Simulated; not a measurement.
# The self-interstitial S_i (6-fold void) in CdS (P6_3mc) at charge −1, part 2 of 2

How does the lattice of CdS (P6_3mc) respond to S_i (6-fold void) at charge −1, and which states lie at the filling edge? The model is a cell of 72 host atoms with 1 S put in.

Plane-wave PAW DFT, r2SCAN; relaxation and single points of a defect supercell at fixed charge in a uniform background.

So far: The starting structure; Relaxation, r2SCAN.

### 2. Relaxation, r2SCAN (continued)

Level of this step: plane-wave PAW DFT, r2SCAN; relaxation of all atoms of a defect supercell at fixed charge in a uniform background; PAW set soft_1.

Relaxation path:

```tsv
step	energy less that of the first step (eV)	largest force component (eV/Å)
1	0.0000	1.8719
2	-1.3335	0.4241
3	-1.6405	0.5257
4	-1.6908	0.0934
5	-1.7008	0.2227
6	-1.7094	0.0667
7	-1.7178	0.0600
8	-1.7236	0.0569
9	-1.7527	0.1570
10	-1.7970	0.1945
11	-1.8660	0.1273
12	-1.9221	0.0731
13	-1.9273	0.0396
14	-1.9248	0.0912
15	-1.9282	0.0190
```

Relaxation step 14 was tried and not accepted.

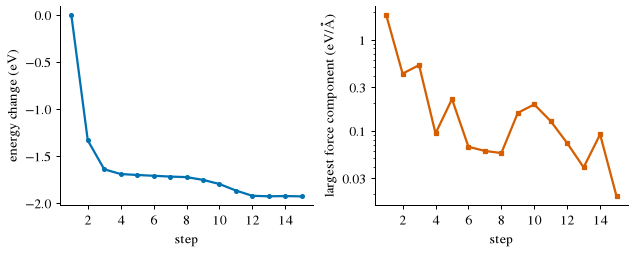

Energy and largest force along the relaxation.

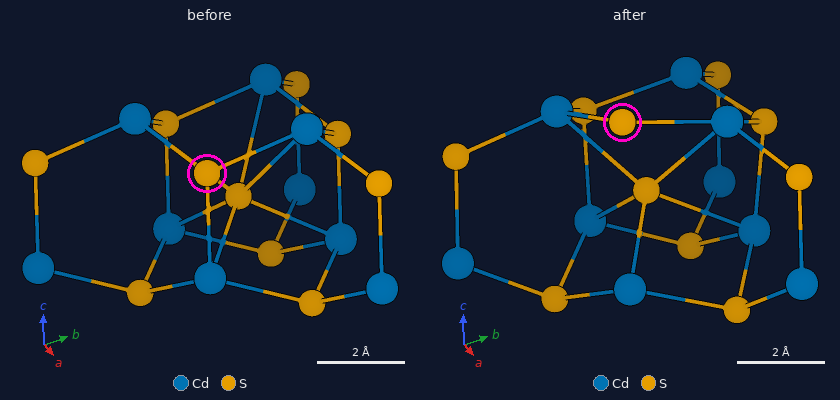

Before and after: the atoms that start within 5 Å of the centre. S60, which moves most, is ringed if it is among them.

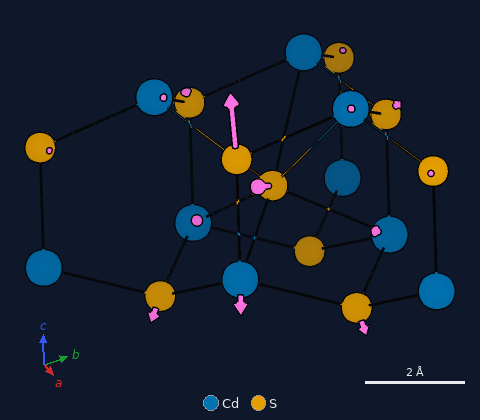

Displacements in the relaxation from the typed sites near the centre, exaggerated, the mean shift taken out; the longest in the cell stands for 1.15 Å.

The atoms that moved most (Å, from the sites as typed, ahead of the random displacement, the mean shift of all atoms taken out):

```tsv
atom	dx	dy	dz	length
S60	0.198	-0.114	1.124	1.147
S73	0.796	-0.460	0.249	0.953
Cd58	0.014	-0.009	-0.413	0.413
Cd62	-0.020	0.011	-0.326	0.327
S39	-0.033	-0.106	-0.297	0.317
S71	0.075	0.081	-0.297	0.317
Cd57	0.245	-0.140	0.144	0.316
Cd37	-0.002	-0.011	-0.276	0.276
```

The largest force component ends at 0.0190 eV/Å, within the tolerance of 0.02 eV/Å. The energy fell by 1.93 eV, counted from the randomly displaced start.

Neighbours of S73 at the end:

```tsv
atom	distance (Å)
Cd58	2.450
S60	2.749
Cd33	2.752
Cd65	2.754
Cd34	3.104
Cd66	3.105
S68	3.346
S36	3.346
```

### 3. Single point

Defect states can disperse in a cell of this size, so the energy is taken again at a 2×2×2 shifted mesh, on the relaxed structure. This run also reports how far each state near the gap is spread, and the spin density at the nuclei.

The sampling is now a 2×2×2 shifted mesh.

qm1_M1.point/input.yaml

```yaml
crystal:
  checkpoint: "../qm1_M1.relax.run"
  host: checkpoint
total_charge: -1
basis:
  ecutwfc: 500
  xc_grid: 2
hamiltonian:
  xc: r2scan
  pseudopotentials: { kind: paw, paw: { folder: soft_1 } }
kpoints:
  mp_grid: { grid: [2, 2, 2], shift: [0.5, 0.5, 0.5] }
magnetization:
  spin_polarized: true
  initial_magnetization: 1
  spin_locking: { lock_magnetization: hard }
scf:
  occupations: { method: fermi_dirac, width: 0.01 }
  max_iter: 100
output:
  forces: true
  eigenvalues: true
  charged_corrections:
    epsilon: [6.29, 6.29, 6.38]
    static_epsilon: [9.82, 9.82, 10.49]
    defect_position: [0.666667, 0.666667, 0.09425]
  eigenstates: { localisation: true }
  populations: true
  efg: {}
checkpoint:
  read: "../qm1_M1.relax.run"
  write: "../qm1_M1.point.run"
  compress: false
  write_wavefunctions: false
  write_every: 100000
```

Launch:

```bash
$ dft run input.yaml --threads 5 --pin off --max-ram 37683MiB --backend cuda --events-out ev --progress --plain --runs-dir out
```

Numbers of over 12 decimals in the logs are rounded to 6 here.

Output:

```text
[...]
crystal.checkpoint: the structure is that of <dir>, a `relax` run, at its step 15: its result, under r2scan at a charge of -1 e; 73 atoms read, 0 with a starting moment; crystal.structure_sha256 for this input is
Cd: output.efg is read without spin–orbit coupling, which moves field gradients at and beside such atoms by some per cent and up to a factor of two; PAW files take it under magnetization.noncollinear and magnetization.spin_orbit
[...]
concurrent solve slots: 4 of 5 are kept, ahead of what memory takes: no pass of the eigensolver takes more rounds on 4
[...]
GPU FFT provider: cuFFT
GPU libraries: cuBLAS 13.8.2, cuFFT 12.4.0, cuSOLVER 12.3.4
Crystal: 73 atoms, lattice volume = 1829.072 Å³
Basis set: ecut = 500 eV, 46549 PW (Γ), exchange–correlation on 192×192×200 points (8 copies of the dense FFT grid, shifted against one another)
Bands: 567, of which v1, the nominal top of the filled ones, is band 472 counted from 1 (471 counted from 0)
Symmetry: 1 space group operations
[...]
k-points: 4 of 8 (time reversal used)
[...]
Stability of the state it starts from, as read at its close in the collinear treatment: not read, because the mixer in use, unlike msr1, does not test its closes by its own steps (another_mixer); its run was given moments
Starting moments: Σ|m| = 1 μB on 73 of 73 sites; this step starts from the density that it was given
[...]
GPU buffer pool allocated for 921600 grid points (all kernels)
[...]
SCF iter   9: F=-331219.893195 eV  HF=-331219.893195 eV  |F-HF|=1.90e-8  |Δ(HF+E_count)|=   1.51e-9  Δρ=7.53e-7 (↑7.12e-7 ↓7.53e-7)  dr2=4.09e-8  dr2_τ=3.01e-10  dr2_m=7.59e-10  M=1.000 μB ∫|m|=1.188 μB  ethr=1.06e-11  ⟨swp⟩=9.0  Hψ=17541  notcnv=0
SCF 1 converged in 9 iterations: F = -331219.893195 eV  dr2 = 4.09e-8
[...]
this state was not tested for a lower state beside it, because the mixer in use, unlike msr1, does not test its closes by its own steps (another_mixer; see scf.mixing.algorithm and scf.lower_state_search)
SCF converged after 9 iterations
Magnetization: 1.0000 μB (472.0000 up, 471.0000 down)
Absolute magnetization: 1.1906 μB (∫|ρ↑−ρ↓|, with the PAW one-centre terms)
[...]
Per-site moments (μB) at R_I (Å): [(-0.000144921, 1.047977), (8.054686138202632e-6, 1.045755), (0.000344173, 1.043374), [... 70 left out ...]
Free energy (F): -331219.893195 eV
[...]
Internal energy: -331219.893195 eV  (E = F + TS)
E sigma→0 (E₀):  -331219.893195 eV
Fermi energy:    7.780244 (↑ 8.010792, ↓ 7.572482) eV
[...]
--- Forces (eV/Å), atoms counted from 1 ---
  atom   1  Cd    -0.01744518     0.01019416     0.01588987
  atom   2  Cd     0.01347783    -0.00880578     0.00935473
  [... 30 atoms left out ...]
  atom  33  Cd    -0.01754954     0.00092642     0.00724925
  atom  34  Cd     0.01025791    -0.00579380     0.00981115
  [... 1 atom left out ...]
  atom  36  S      0.03861691     0.00889711    -0.02607076
  [... 4 atoms left out ...]
  atom  41  Cd    -0.01437801     0.00672558     0.01395861
  [... 5 atoms left out ...]
  atom  47  S     -0.01315481     0.00755680    -0.01728004
  [... 10 atoms left out ...]
  atom  58  Cd     0.01711732    -0.00892776     0.00604602
  [... 6 atoms left out ...]
  atom  65  Cd    -0.01184670     0.01424898     0.00611575
  atom  66  Cd     0.00959545    -0.00577704     0.01215789
  [... 1 atom left out ...]
  atom  68  S      0.01434134    -0.03427411    -0.02861785
  [... 4 atoms left out ...]
  atom  73  S     -0.03404270     0.02061590     0.00249174
  max |Σ_I F_I| component: 6.94e-4 eV/Å
--- PAW observables at the nuclei: V_zz in 10²¹ V/m², potentials from the cell's mean, atoms counted from 1 ---
  [... 64 lines on atoms farther from the defect left out ...]
  atom  33  Cd V_zz =    -3.965578   η = 0.5625   by run symmetry: allowed
            electrostatic potential = -7704.410717 V   contact ρ = 1092700.145530 e/Å³   contact ρ_s (e/Å³): all electrons -0.583869, valence -0.562147
  atom  34  Cd V_zz =    -5.339399   η = 0.7247   by run symmetry: allowed
[...]
atom  36  S  V_zz =    -1.996534   η = 0.4974   by run symmetry: allowed
[...]
atom  41  Cd V_zz =    -3.841096   η = 0.2280   by run symmetry: allowed
[...]
atom  47  S  V_zz =    -1.841407   η = 0.3257   by run symmetry: allowed
[...]
atom  58  Cd V_zz =   -11.233514   η = 0.8300   by run symmetry: allowed
[...]
atom  65  Cd V_zz =    -3.960344   η = 0.5552   by run symmetry: allowed
[...]
atom  66  Cd V_zz =    -5.332241   η = 0.7269   by run symmetry: allowed
[...]
atom  68  S  V_zz =    -1.987217   η = 0.5039   by run symmetry: allowed
[...]
atom  73  S  V_zz =   +12.327743   η = 0.3568   by run symmetry: allowed
[...]
F Makov-Payne    = n/a  (the rows are of the electrons' constant alone; dft place-levels tells what screens the charge)
[...]
--- Band table (eV; the first three rows and the last of 8) ---
[...]
[... further k-points left out ...]
--- Löwdin populations: 73 sites ---
  site symbol       q [e]    m [muB]
     0     Cd     18.7039    -0.0001
     1     Cd     18.7075     0.0000
  [... 30 atoms left out ...]
    32     Cd     18.6858    -0.0025
    33     Cd     18.7039     0.0018
  [... 1 atom left out ...]
    35      S      7.0935     0.0071
  [... 4 atoms left out ...]
    40     Cd     18.7038    -0.0001
  [... 5 atoms left out ...]
    46      S      7.1180     0.0107
  [... 10 atoms left out ...]
    57     Cd     18.7120    -0.0026
  [... 6 atoms left out ...]
    64     Cd     18.6858    -0.0025
    65     Cd     18.7039     0.0018
  [... 1 atom left out ...]
    67      S      7.0934     0.0071
  [... 4 atoms left out ...]
    72      S      6.9130     0.4505
  spilling = 0.007148 (of n_electrons = 943.000000)
```

Wall time 43 s (1 × NVIDIA H100 80GB HBM3 with 5 threads of AMD EPYC 7R13 (Zen 3), shared host); peak memory 6 GiB; 3 min of CPU time.

The column dr2 measures how far the density is from self-consistency, as an energy; F and HF (Harris–Foulkes) agree once it is small.

Under r2SCAN at a 2×2×2 shifted mesh the largest force component on this structure is 0.04 eV/Å.

From eigenstates.tsv, first k-point; energies on the run's zero. The participation number counts the atoms that a state is spread over, of 73; bands count from 0.

```tsv
spin	band	energy (eV)	occupation	participation	largest share on	share
down	465	6.047	1.00	45.1	S35	0.05
down	466	6.126	1.00	37.5	S67	0.07
down	467	6.172	1.00	47.1	S35	0.05
down	468	6.282	1.00	24.5	S60	0.13
down	469	6.703	1.00	8.5	S73	0.28
down	470	6.888	1.00	5.4	S73	0.38
down	471	8.277	0.00	4.5	S73	0.35
down	472	9.149	0.00	70.7	Cd25	0.02
down	473	9.697	0.00	56.6	Cd10	0.03
down	474	9.798	0.00	60.5	Cd69	0.03
down	475	9.972	0.00	65.8	Cd6	0.03
up	466	6.091	1.00	36.4	S60	0.08
up	467	6.157	1.00	47.2	S35	0.05
up	468	6.242	1.00	35.1	S60	0.08
up	469	6.594	1.00	9.0	S73	0.27
up	470	6.761	1.00	5.8	S73	0.36
up	471	7.326	1.00	4.5	S73	0.33
up	472	9.141	0.00	70.6	Cd25	0.02
up	473	9.689	0.00	56.4	Cd10	0.03
up	474	9.785	0.00	59.9	Cd1	0.03
up	475	9.962	0.00	66.9	Cd25	0.02
up	476	10.213	0.00	57.5	Cd21	0.04
```

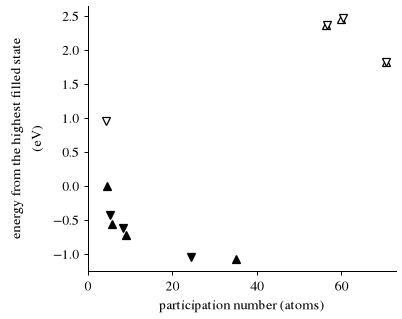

States next to the filling edge at the first k-point: energy against spread. Filled marks are occupied, open marks empty; triangles up and down are the spins.

Under r2SCAN at the first k-point of a 2×2×2 shifted mesh, the highest filled state is spin up, spread over 5 of 73 atoms, and the lowest empty one, 0.95 eV above it, is spin down, spread over 4 of 73 atoms.

Löwdin populations of the atoms near the centre, and their excess over far atoms of the same element, which can also hold differences between inequivalent host sites (the log counts sites from 0):

```tsv
atom	distance from the centre (Å)	electrons	excess
S73	0.95	6.913	-0.209
Cd34	2.51	18.704	0.000
Cd66	2.51	18.704	0.000
S68	2.91	7.093	-0.028
S36	2.91	7.093	-0.028
Cd58	2.95	18.712	0.009
Cd33	3.12	18.686	-0.018
Cd65	3.12	18.686	-0.018
```

The largest moments in the atoms' spheres: S73 0.31, S60 0.29, S59 0.05, S39 0.01, S71 0.01, S47 0.01 μB.

Isotropic hyperfine couplings from the contact spin densities (Fermi contact term with core polarisation, no dipolar part), the largest:

```tsv
atom	isotope	distance from the centre (Å)	contact spin density (e/Å³)	A (MHz)
Cd58	111Cd	2.95	-0.635	89.6
Cd33	111Cd	3.12	-0.584	82.4
Cd65	111Cd	3.12	-0.583	82.3
S60	33S	3.56	1.46	74.3
S73	33S	0.95	1.26	64.3
Cd62	111Cd	5.69	-0.304	42.8
S59	33S	6.91	0.679	34.6
Cd34	111Cd	2.51	-0.168	23.6
Cd66	111Cd	2.51	-0.167	23.6
Cd14	111Cd	8.46	0.136	-19.1
```

From the caveats of place-levels on the r2SCAN run of this state at a 2×2×2 shifted mesh, each cut to its opening words:

- charge −1 (1 μB): its displacements don't fall off away from the defect: farther atoms stand 0.066 Å off the host's places
- charge −1 (1 μB): flagged: stability check not made

### 4. Outcome

```
charge                                                                 : −1
total moment                                                           : 1.00 μB, locked in the input
energy gained in the first finished relaxation of this state as set up : 1.93 eV, from the start as set up
largest displacement from the places given at the start                : 1.15 Å
neighbours of S73                                                      : Cd 2.45, S 2.75, Cd 2.75, Cd 2.75, Cd 3.10, Cd 3.10 Å
highest filled state at the first k-point                              : spin up, spread over 5 of 73 atoms
lowest empty state at the first k-point                                : 0.95 eV above it, spin down, spread over 4 of 73 atoms
largest moment in an atom's sphere                                     : 0.31 μB on S73; 1 other comes within a tenth of that
largest contact hyperfine coupling                                     : 90 MHz (111Cd, Cd58)
```

What this shows: At charge −1 the cell relaxes by 1.93 eV from its start (a figure that depends in part on that start) in its first finished relaxation; after the last one (r2SCAN) atoms stand up to 1.15 Å from the places given at the start; at the first k-point the highest filled state is spread over 5 of 73 atoms and the lowest empty one lies 0.95 eV above it. place-levels (r2SCAN) holds charge −1 at 1 μB, and puts (0/−1) at 2.44 eV (no change of the lowest state) and (−1/−2) at 1.76 eV (no change of the lowest state) above the valence top, with a gap of 1.63 eV. The energy fell by 1.928 eV from the randomly displaced start; against the sites as typed, S60 ends farthest off, by 1.15 Å, once the mean shift is taken out. S73 ends 0.95 Å from where it was put, so the defect's name tells the start alone. Against a neutral run at the same places, place-levels reads the difference in charge as narrow (2.28 Å where it is widest against the cell, wide from 2.34 Å); the carrier so read can be that of either run. Limits: r2SCAN makes the gap too small and tends to spread out bound carriers; spin–orbit coupling, which can matter with heavy atoms, is left out.

[Logs are printed without paths, hosts, clocks, repeated set-up lines and the standing remarks that a program may print on its own settings, such as how far it seeks lower states.]

[Hosts, paths, dates, database ids (printed as entryN), source tags and the programs' standing remarks are cut or masked in the printed files.]

[A defect's name tells the site on which it was built; relaxed atoms can leave that site.]

[For some hosts the program warned that the k-mesh of the response run may be too coarse for force constants and the static dielectric constant; such warnings are not shown here.]
